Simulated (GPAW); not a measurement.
Consider YTe (Fm-3m).

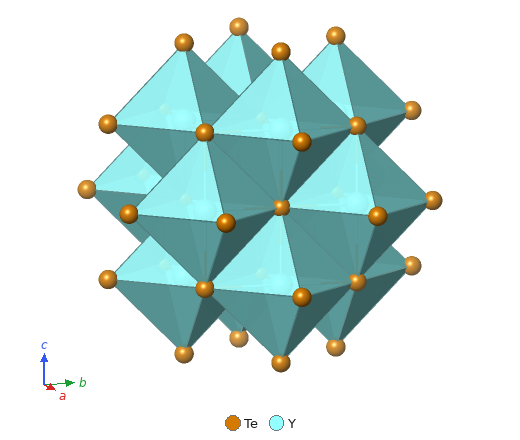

The structure (tellurium orange, yttrium teal). Some periodic images of atoms are drawn too.

```xyz
2
Lattice="0.0000 3.0400 3.0400 3.0400 0.0000 3.0400 3.0400 3.0400 0.0000" Properties=species:S:1:pos:R:3 pbc="T T T"
Te    0.0000    0.0000    0.0000
Y     3.0400    3.0400    3.0400
```

Absorber: atom 1, with 6 Y at 3.04 Å (octahedral, site symmetry m-3m). Method: GPAW, LDA, excited-electron core hole (neutral cell), 8-atom cell with 6.1 Å between holes, 4×4×4 k points, dipole transitions, Gaussian full width 9.89 eV.

The database entry behind the starting cell differs from later determinations by our own check (0.1 to 0.3 % short, probably kX units), so it need not match the best structure at ambient conditions.

Q: What does the Te K edge look like?

Main maxima up to 26 eV above the zero (height): 6.4 eV (1.17) and 22.6 eV (1.10). A K edge sees empty p states on the absorber. 

The Te K spectrum (energy from the lowest empty level; intensity scaled to a mean of 1 over the first 20 eV):

| E (eV) | intensity |
| --- | --- |
| -2.0 | 0.37 |
| -0.5 | 0.55 |
| 1.0 | 0.75 |
| 2.5 | 0.94 |
| 4.0 | 1.08 |
| 5.5 | 1.16 |
| 7.0 | 1.16 |
| 8.5 | 1.11 |
| 10.0 | 1.04 |
| 11.5 | 0.97 |
| 13.0 | 0.93 |
| 14.5 | 0.92 |
| 16.0 | 0.94 |
| 17.5 | 0.99 |
| 19.0 | 1.03 |
| 20.5 | 1.07 |
| 22.0 | 1.10 |
| 23.5 | 1.09 |
| 25.0 | 1.07 |
| 26.5 | 1.03 |
| 28.0 | 0.99 |
| 29.5 | 0.95 |
| 31.0 | 0.91 |

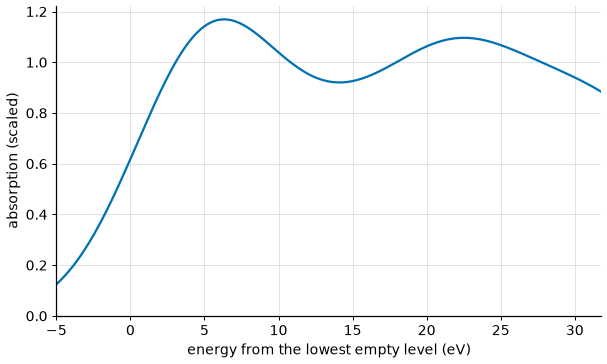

The Te K edge.

The script folds with a Gaussian, whereas the core hole's own line is a Lorentzian, so the onset is too steep and the first peak too high. The primitive cell holds an odd number of electrons, so a spin-paired run has to come out metallic; that is right for a metal, but some such compounds are magnetic or distorted insulators. The holes are only 6.1 Å apart, so the shape is probably not converged with cell size; no larger cell was run here. Lifetime broadening is put in by hand, and intensities beyond about 20 eV depend on it and on the partial waves. The structure is a published determination, not relaxed.

Measured cost of the runs behind these results (GPAW, LDA, YTe, cutoff 430 eV), all on 2 MPI ranks of Arm Neoverse V1, shared host:

| run | atoms | k-mesh | spectrum's k-mesh | empty bands | core hole | wall time |
| --- | --- | --- | --- | --- | --- | --- |
| SCF | 2 | 7×7×7 | – | – | – | 8.6 s |
| core-level spectrum | 8 | 4×4×4 | 4×4×4 | 156 | XCH | 2.9 min |

[Banner, clock and machine lines of the logs are left out without a mark of their own.]

[Logs are printed without paths, hosts, clocks, repeated set-up lines and the standing remarks that a program may print on its own settings, such as how far it seeks lower states.]

[Hosts, paths, dates, database ids (printed as entryN), source tags and the programs' standing remarks are cut or masked in the printed files.]

[Lists of maxima count a maximum above −3 eV only where it reaches 4 % of the highest in the window and stands out from its surroundings by 2 % of it (1.5 % where it reaches 55 %); shoulders and weaker maxima are passed over, and of the rest the first, up to two pre-edge ones and the few strongest are named.]
